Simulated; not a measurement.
**Single-point calculation of C$_{2}$H$_{5}$B$_{3}$**

- system: C$_{2}$H$_{5}$B$_{3}$ (closo-1,5-C2B3)
- method: RKS PBE0-D4/def2-TZVP

The geometry comes from this level: PBE0-D4/def2-SVP. Figures and captions count atoms from 1; the log counts them from 0 in places.

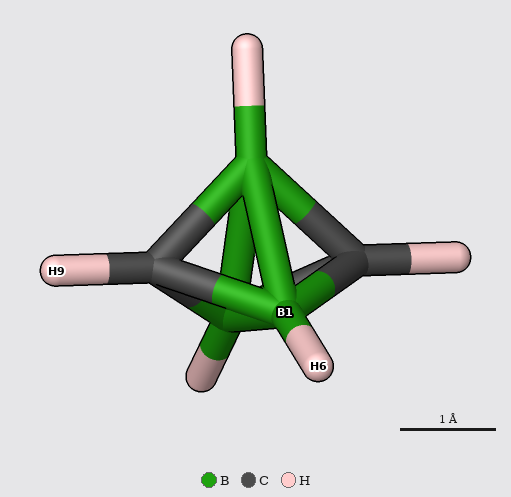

Fig. 1: The input geometry (stick view, seen at a tilt; atoms are numbered from 1 in the order of the input).

The input
```yaml
crystal:
  periodic: [false, false, false]
  atoms:
    - {symbol: B, position_ang: [0.124452, 0.672544, 0.815764]}
    - {symbol: B, position_ang: [0.664026, -0.823857, -0.116698]}
    - {symbol: C, position_ang: [0.684191, 0.641112, -0.632916]}
    - {symbol: C, position_ang: [-0.684193, -0.641109, 0.632917]}
    - {symbol: B, position_ang: [-0.788477, 0.151307, -0.699070]}
    - {symbol: H, position_ang: [0.264457, 1.429220, 1.733621]}
    - {symbol: H, position_ang: [1.411138, -1.750789, -0.247999]}
    - {symbol: H, position_ang: [1.340196, 1.255814, -1.239784]}
    - {symbol: H, position_ang: [-1.340196, -1.255808, 1.239791]}
    - {symbol: H, position_ang: [-1.675586, 0.321565, -1.485626]}
basis:
  gaussian: {orbitals: def2-TZVP, initial_orbitals: start.molden}
hamiltonian: {xc: pbe0, dispersion: d4}
scf: {omitted_lower_state_checks: [starts]}
output: {forces: true, orbitals: {seedname: orbitals}}
```

Launch command:
```bash
dft run in.yaml --threads 2 --pin off --events-out ev --progress --plain --max-ram 4352MiB
```

What the program printed
```
Functional definition: PBE0
  name "PBE0"
  cite "Adamo & Barone, J. Chem. Phys. 110, 6158 (1999) doi:10.1063/1.478522"
  cite "Perdew, Burke & Ernzerhof, Phys. Rev. Lett. 77, 3865 (1996) doi:10.1103/PhysRevLett.77.3865"
  parent pbe
  parameter a = 0.25
  parameter kappa = 0.804
  parameter beta = 0.06672455060314922
  exchange = (1 - a)*pbe_x(kappa = kappa, mu = beta*pi^2/3) + a*exact_x
  correlation = pbe_c(beta = beta)
these checks for a lower state are left out or cut short: starts
1087 factors; their error is unknown
mean field evaluation 1: about -4178.1490 eV, gradient 8.6e1 eV
mean field evaluation 2: about -4180.1751 eV, gradient 1.7e0 eV
mean field evaluation 4: about -4180.1728 eV, gradient 3.9e-1 eV
mean field evaluation 8: about -4180.1731 eV, gradient 2.4e-5 eV
mean field -4180.17305535 eV, -153.6185263610 hartree, gradient 2.4e-5 eV, S^2 0.000000; 0 other end points of the search recorded, 0 dependent functions left out
the calculation of the forces begins
reference -4180.17309022 eV, -153.6185276423 hartree; 16, 16 occupied and 169, 169 virtual orbitals, 1087 factors
Total energy: -4180.33370441 eV, -153.6244301052 hartree
Atom 0 at     0.124452     0.672544     0.815764 Å, force     0.013596     0.073895     0.089775 eV/Å
Atom 1 at     0.664026    -0.823857    -0.116698 Å, force     0.073066    -0.090602    -0.012849 eV/Å
Atom 2 at     0.684191     0.641112    -0.632916 Å, force     0.035141     0.032901    -0.032546 eV/Å
Atom 3 at    -0.684193    -0.641109     0.632917 Å, force    -0.035088    -0.032921     0.032643 eV/Å
Atom 4 at    -0.788477     0.151307    -0.699070 Å, force    -0.086706     0.016745    -0.076996 eV/Å
Atom 5 at     0.264457     1.429220     1.733621 Å, force    -0.035190    -0.190251    -0.230827 eV/Å
Atom 6 at     1.411138    -1.750789    -0.247999 Å, force    -0.187867     0.233068     0.033016 eV/Å
Atom 7 at     1.340196     1.255814    -1.239784 Å, force    -0.216624    -0.202993     0.200422 eV/Å
Atom 8 at    -1.340196    -1.255808     1.239791 Å, force     0.216628     0.202993    -0.200446 eV/Å
Atom 9 at    -1.675586     0.321565    -1.485626 Å, force     0.223044    -0.042835     0.197807 eV/Å
Dipole moment:     0.000000    -0.000002    -0.000001 e Å
Checks for a lower state left out: starts
```

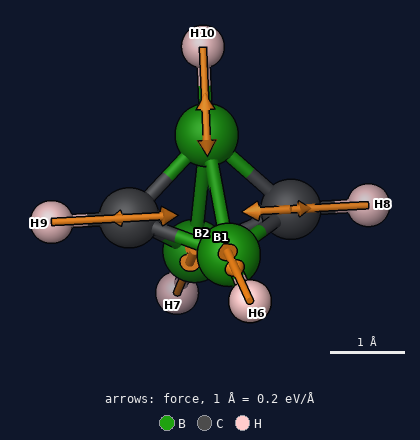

Fig. 2: Forces on the atoms as orange arrows (ball-and-stick view, seen at a tilt; atoms are numbered from 1 in the order of the input). The largest act on H8, H9 (0.36 eV/Å); H6, H7, H10 (0.30 eV/Å); all 3 B atoms (0.12 eV/Å). The geometry is not a stationary point of this energy.

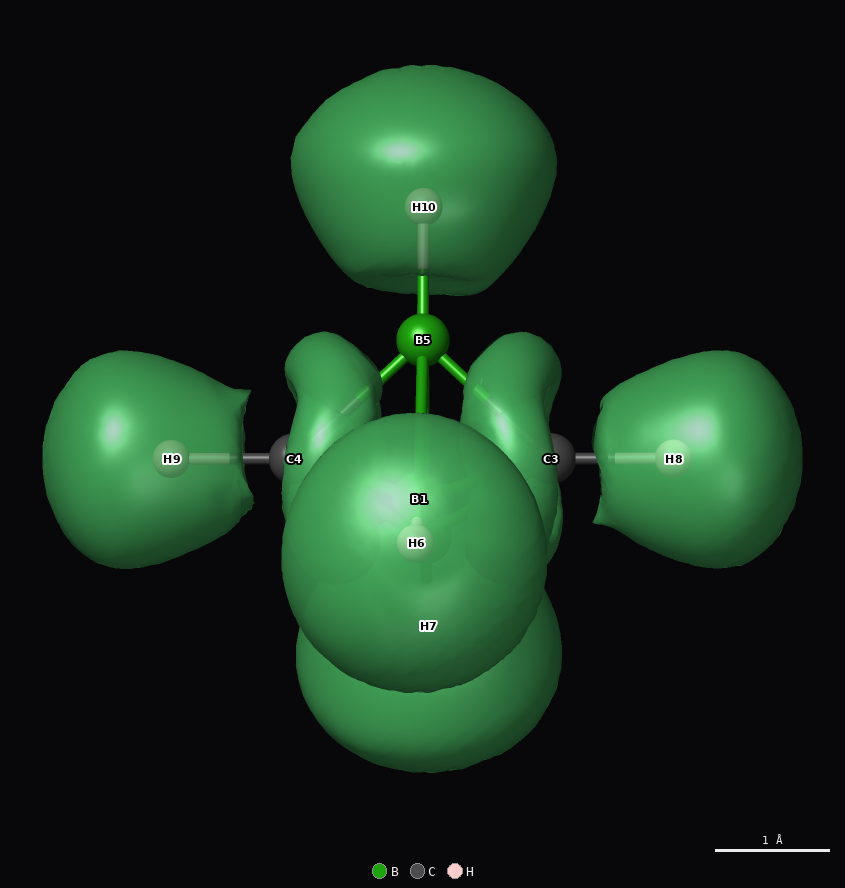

Fig. 3: Isosurface of the electron localisation function at 0.75 (green), seen face on. Only the valence region is drawn (cores and ρ < 0.01 e/Å³ removed). Values along some short contacts: B–B (1.84 Å): the ELF is about 0.50 at the midpoint.

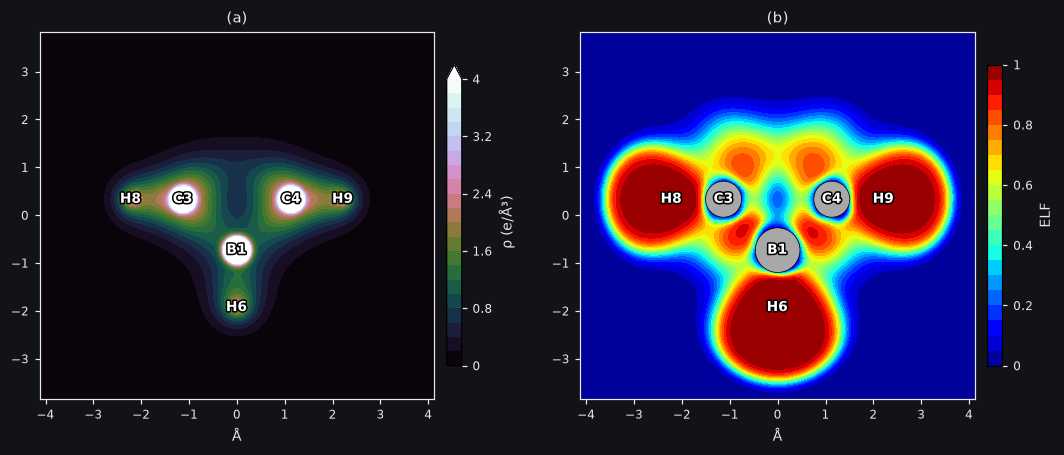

Fig. 4: (a) electron density; (b) ELF on the plane of atoms C3, B1 and H6. Grey discs, where drawn, cover atomic cores. Atoms in the plane: B, C and H. C–B (1.55 Å): ρ is about 1.3 e/Å³ halfway; the ELF peaks at about 0.90 between the atoms (localised, shared-pair bonding). B–H (1.20 Å): ρ is about 1.2 e/Å³ halfway; the ELF climbs to about 1 towards the hydrogen; a covalent bond by its length.

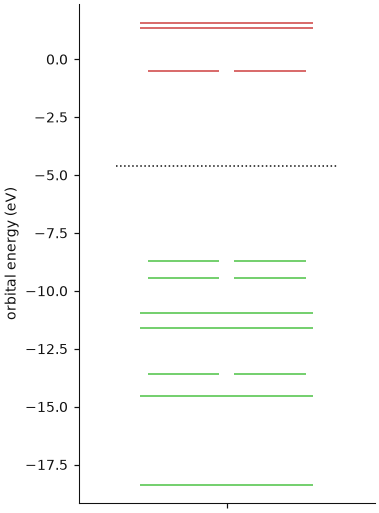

Fig. 5: Orbital energies near the frontier; the dotted line parts filled from empty levels, and levels within 0.02 eV of each other stand side by side. Highest filled −8.72 eV, lowest empty −0.50 eV, 8.22 eV apart.

Key numbers

```tsv
quantity	value
outcome	converged
total energy	−4180.3337 eV
mean-field energy	−4180.1731 eV
dispersion energy	−0.1606 eV
SCF solution under orbital rotations	stable
HOMO	−8.72 eV
LUMO	−0.50 eV
largest force (length of the vector)	0.358 eV/Å
dipole moment	0.00 D
hardware	2 threads of Arm Neoverse N1, 23 GiB of memory available, shared host
wall time	7 s (CPU time 13 s)
peak memory	0.39 GiB
```
